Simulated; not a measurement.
# K2PtS2(011) (Immm bulk, 6 atomic planes (those closer than 0.6 Å count as one), 9 Å, SK-terminated): simulated STM

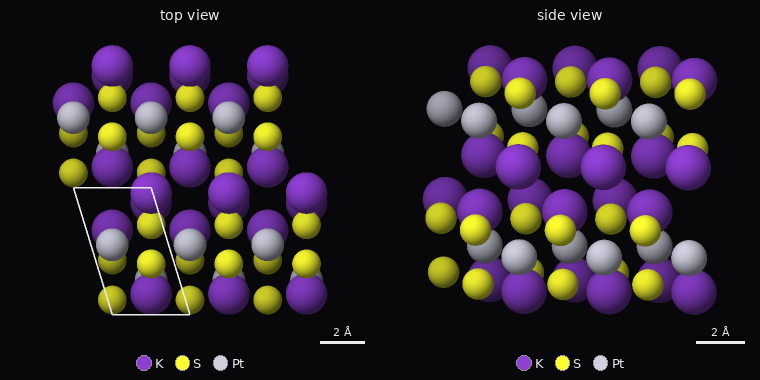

The relaxed structure from above and from the side.

Level of theory: DFT PBEsol, scalar-relativistic, plane waves, PAW. Cutoff 420 eV, 17 × 10 k-points, Gaussian smearing 0.05 eV, dipole correction. The slab is a cut without reconstruction beyond its cell, at the source's lattice constants, with its lower half held fixed and the rest relaxed. No spin polarisation. Spin–orbit coupling is left out; with Pt it can shift levels and gaps.

Tersoff–Hamann simulation (s-wave tip); biases are sample biases. Zero bias is put in the middle of the gap by convention. Bias windows are sharp sums over the levels of the k mesh.

```
CELL_PARAMETERS angstrom
3.59000 0.00000 0.00000
-1.79500 5.87204 0.00000
0.00000 0.00000 29.12841
ATOMIC_POSITIONS crystal
K 0.94050 0.88100 0.34331
S 0.21507 0.43013 0.36115
Pt 0.63656 0.27313 0.40304
S 0.05806 0.11612 0.44492
K 0.33262 0.66525 0.46277
K 0.58208 0.16415 0.53614
S 0.85407 0.70814 0.55459
Pt 0.27558 0.55115 0.59658
S 0.70037 0.40075 0.63916
K 0.97902 0.95805 0.64951
```

The last single point, restarted from the relaxation's density, took 9.9 min on 1 thread of Arm Neoverse V1, on a shared host, peak memory 2 GiB.

### 1. One image

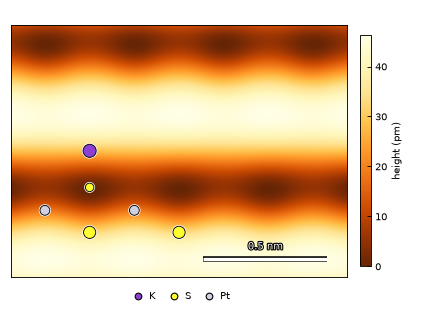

Constant-current image at a set point of 1.7 × 10⁻⁵ e/Å³ of this surface, sample bias +0.90 V. The atoms seen from above are drawn over one corner (deeper ones smaller).

> Assign the bright and dark features to the surface structure.

The brightest spots lie over points 1.4 Å to the side of the top K atoms; the darkest points are over the sites above the S atoms 2.8 Å below the top plane. The corrugation is 46 pm at a mean tip height of 4.0 Å.

### 2. Approach curves

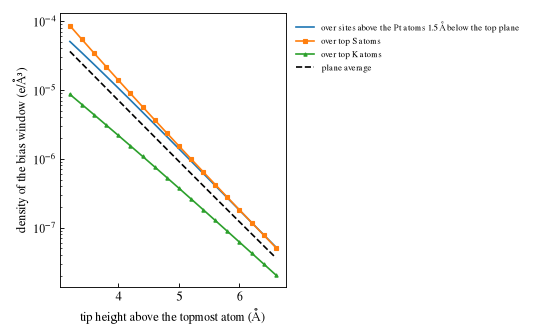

Approach curves over this surface at a sample bias of −1.25 V.

> How fast does the current decay, and what apparent barrier height does that imply?

Near 4 Å the plane average falls as exp(−2.04 z/Å), a factor of 7.7 per ångström, which gives an apparent barrier of 4.0 eV (0.952 eV Å² times the slope squared). The vacuum level lies 2.38 eV above zero bias. The highest filled states lie 3.02 eV under it. The apparent barrier is above 3.02 eV. At 4 Å the 0.26 eV of states nearest the highest filled state carry 64 % of the density. The value exceeds even the 3.63 eV between the vacuum level and the deepest states of the window, so their depth alone doesn't explain it. States away from the zone centre decay faster, since their momentum along the surface adds to the barrier, and that may account for the rest.

### 3. States by depth

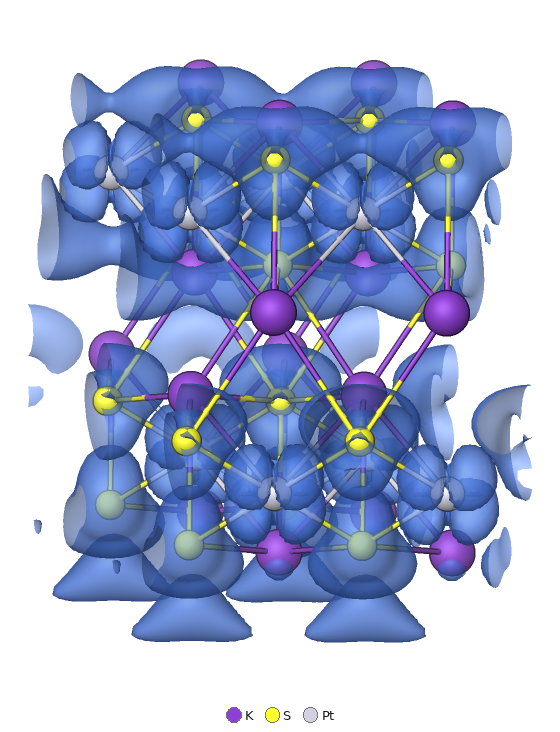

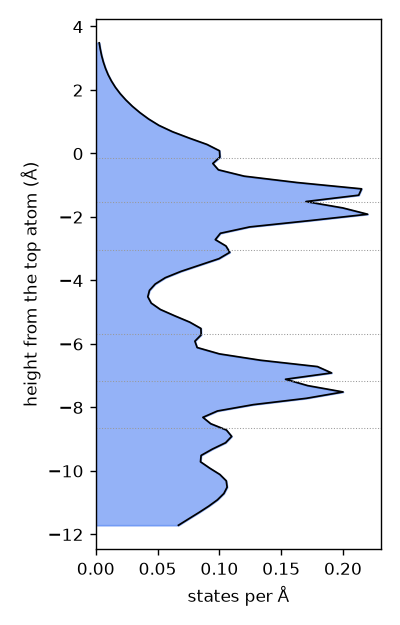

Density of all states between +0.90 and +1.25 eV (zero: the middle of the gap) of this surface: blue isosurface at 8.0 × 10⁻³ e/Å³, seen from the side, and the full density summed over planes, the part near the nuclei included (dotted lines mark the atomic planes).

The first picture shows the smooth PAW orbitals' density alone, which lacks about 10 % of these states' charge, near the nuclei; the shares below count all of it.

> Where in the slab do these states sit?

The window holds 1.5 states per cell. Shares by plane (space cut midway between planes), top to bottom: KS 13 %, Pt 18 %, KS 12 %, KS 10 %, Pt 17 %, KS 30 %; the outer planes' shares include the vacuum, and density in a gap between layers is shared out between the planes on either side. About 15 % lies outside the slab, over 1.5 Å beyond its outer planes.

### 4. Bias series

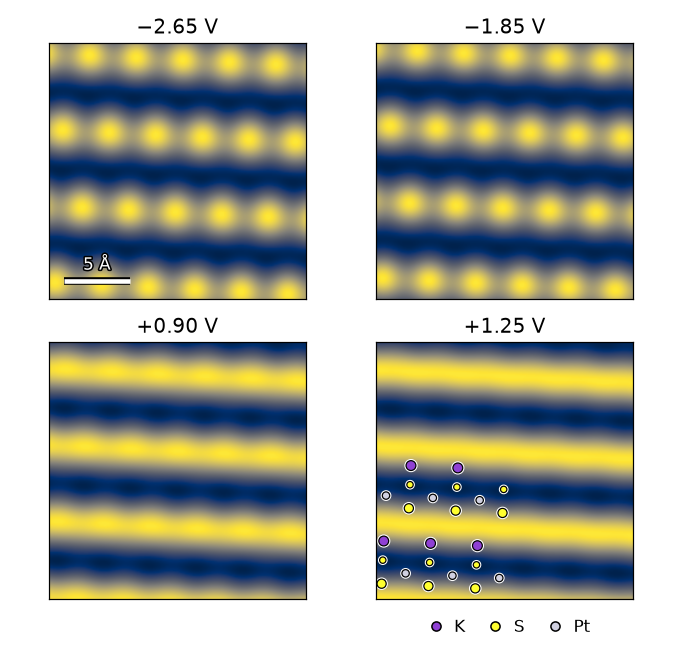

Constant-height images of this surface at 4 sample biases, each on its own colour scale; the last has the atoms seen from above drawn over one corner (deeper ones smaller).

> How do the images change with bias?

```json
{"bias": "−2.65 V", "height (Å)": "4.5", "bright/dark": "3.3", "brightest over": "top S atoms"}
{"bias": "−1.85 V", "height (Å)": "4.5", "bright/dark": "3.9", "brightest over": "top S atoms"}
{"bias": "+0.90 V", "height (Å)": "4.5", "bright/dark": "1.7", "brightest over": "points 1.4 Å to the side of the top K atoms"}
{"bias": "+1.25 V", "height (Å)": "4.5", "bright/dark": "1.7", "brightest over": "points 1.2 Å to the side of the top S atoms"}
```

On its k mesh the slab has a gap of 1.28 eV, inside which this model gives no current; semilocal functionals usually make such gaps too small.
